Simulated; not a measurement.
# A hop: Mg_i in CaLa₂S₄

A Mg interstitial in CaLa₂S₄ (I4̄2d), in a supercell of 56 atoms. A path for a Mg atom between two relaxed sites was found by the nudged elastic band method with five images, the highest of which climbs to the saddle (PBEsol). Points are images; the line only guides the eye.

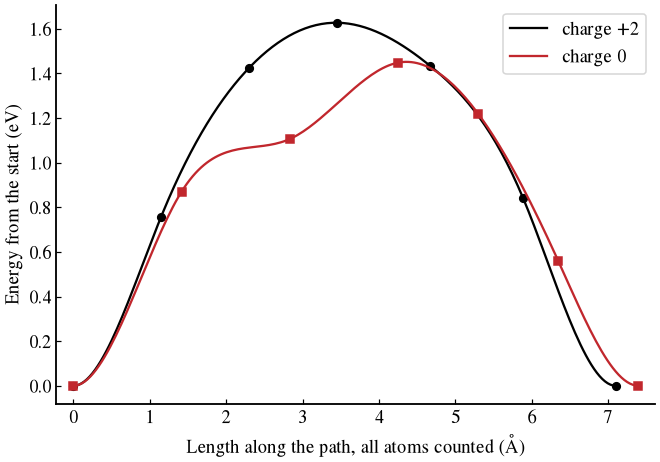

The hop is easiest in charge state 0 and hardest in +2. The barrier in charge state +2 is 1.63 eV, the same both ways to within 0.01 eV. At the highest image the moving Mg atom is 2.26 Å from its nearest neighbour, an S atom, against 2.35 Å at the start. The barrier in charge state 0 is 1.45 eV, the same both ways to within 0.01 eV. With an assumed attempt frequency of 10¹³ per second, that means less than one hop in a quarter of an hour at 500 K in charge state +2. Charged cells stand in a uniform background. Whether CaLa₂S₄ takes this structure at room conditions isn't tested here.

Values given without a source come from calculations.

Wall times of the underlying runs (nudged elastic band, PBEsol, Ca8La16MgS32, 57 atoms, k-mesh 1×1×1, cutoff 420 eV), all on 1 × NVIDIA GB200 (shared by up to 2 runs) with 32 threads of Arm Neoverse V2, shared host:

| charge | wall time |
| --- | --- |
| +2 | 20 s |
| 0 | 34 s |
